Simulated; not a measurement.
## Single-point calculation of CH₅BOSi

System: CH₅BOSi.
Method: RHF-CCSD(T), frozen core/def2-TZVPP.

The geometry comes from this level: PBE0-D4/def2-TZVP.

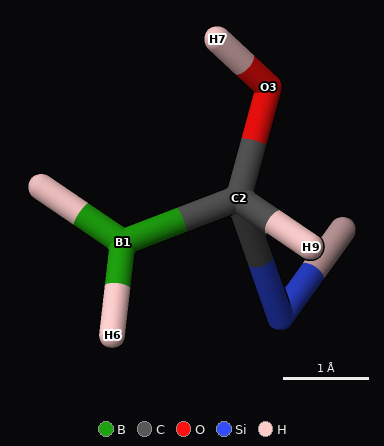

Figure 1. The input geometry (stick view, seen at a tilt; atoms are numbered from 1 in the order of the input).

Input file
```yaml
crystal:
  periodic: [false, false, false]
  atoms:
    - {symbol: B, position_ang: [-0.159827, 1.243539, -0.480382]}
    - {symbol: C, position_ang: [0.634597, 0.088531, 0.049912]}
    - {symbol: O, position_ang: [1.642753, -0.596571, -0.593230]}
    - {symbol: Si, position_ang: [-0.867378, -0.857472, 0.835586]}
    - {symbol: H, position_ang: [-0.202481, 1.440982, -1.661931]}
    - {symbol: H, position_ang: [-0.796453, 1.920382, 0.270838]}
    - {symbol: H, position_ang: [2.070151, 0.007541, -1.206616]}
    - {symbol: H, position_ang: [-0.220116, -2.170975, 0.421993]}
    - {symbol: H, position_ang: [0.811895, 0.123492, 1.185095]}
basis:
  gaussian: {orbitals: def2-TZVPP}
correlation: {method: ccsd_t}
```

Hardware: 2 threads of Arm Neoverse V1, 23 GiB of memory available, shared host.

Run as:
```bash
dft run in.yaml --threads 2 --pin off --events-out ev --progress --plain --max-ram 4352MiB
```

What the program printed
```
Functional definition: HF
  name "HF"
  cite "Fock, Z. Phys. 61, 126 (1930) doi:10.1007/BF01340294"
  parent pbe
  exchange = exact_x
  correlation = 0
1215 factors; integrals over basis functions are off by at most 1.2e-3 eV
mean field evaluation 1: about -11676.0471 eV, gradient 3.4e1 eV
mean field evaluation 2: about -11676.2890 eV, gradient 3.4e1 eV
mean field evaluation 4: about -11679.4362 eV, gradient 4.2e0 eV
mean field evaluation 8: about -11679.5148 eV, gradient 3.3e-1 eV
mean field evaluation 16: about -11679.5158 eV, gradient 1.4e-6 eV
mean field -11679.51575357 eV, -429.2142872836 hartree, gradient 1.4e-6 eV, S^2 0.000000; 0 other end points of the search recorded, 0 dependent functions left out; unrestricted orbitals would lower it
8 core orbitals not correlated: weight in the atoms' cores, before any rotation towards them, 1.000 or more for the frozen orbitals, at most 0.000 for the correlated occupied ones
reference -11679.51575357 eV, -429.2142872836 hartree; 11, 11 occupied and 186, 186 virtual orbitals, 1215 factors
second order -16.96925605 eV of doubles, -0.00000000 eV of singles
cycle   1  -17.47646360 eV  change   -5.1e-1 eV  update   1.0e-1
cycle   2  -17.97346488 eV  change   -5.0e-1 eV  update   3.4e-2
cycle   3  -18.08837925 eV  change   -1.1e-1 eV  update   2.1e-2
cycle   4  -18.07743731 eV  change    1.1e-2 eV  update   6.5e-3
cycle   5  -18.07364811 eV  change    3.8e-3 eV  update   3.9e-3
cycle   6  -18.07504365 eV  change   -1.4e-3 eV  update   1.5e-3
cycle   7  -18.07468207 eV  change    3.6e-4 eV  update   7.6e-4
cycle   8  -18.07452362 eV  change    1.6e-4 eV  update   3.7e-4
cycle   9  -18.07473723 eV  change   -2.1e-4 eV  update   1.7e-4
cycle  10  -18.07469657 eV  change    4.1e-5 eV  update   8.0e-5
cycle  11  -18.07467696 eV  change    2.0e-5 eV  update   3.9e-5
cycle  12  -18.07470970 eV  change   -3.3e-5 eV  update   1.7e-5
cycle  13  -18.07470996 eV  change   -2.6e-7 eV  update   7.7e-6
```

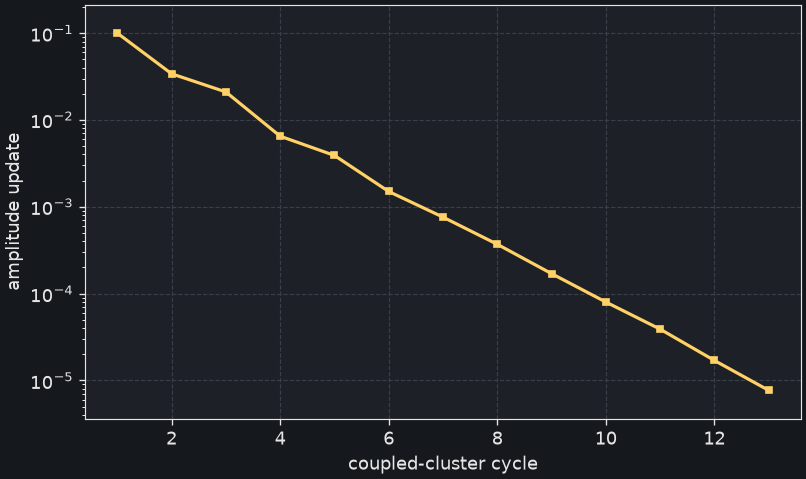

Figure 2. Convergence of the coupled-cluster equations: amplitude update against the coupled-cluster cycle. The residual falls at every step.

```
perturbative correction -0.75354489 eV, -0.0276922638 hartree
Total energy: -11698.34400842 eV, -429.9062128870 hartree
```

Key numbers

| quantity | value |
| --- | --- |
| outcome | converged |
| total energy | −11698.3440 eV |
| mean-field energy | −11679.5158 eV |
| CCSD correlation | −18.0747 eV |
| (T) correction | −0.7535 eV |
| T1 diagnostic | 0.016 |
| SCF solution under orbital rotations | stable within restricted orbitals |
| wall time | 76 s (CPU time 2.5 min) |
| peak memory | 2.6 GiB |
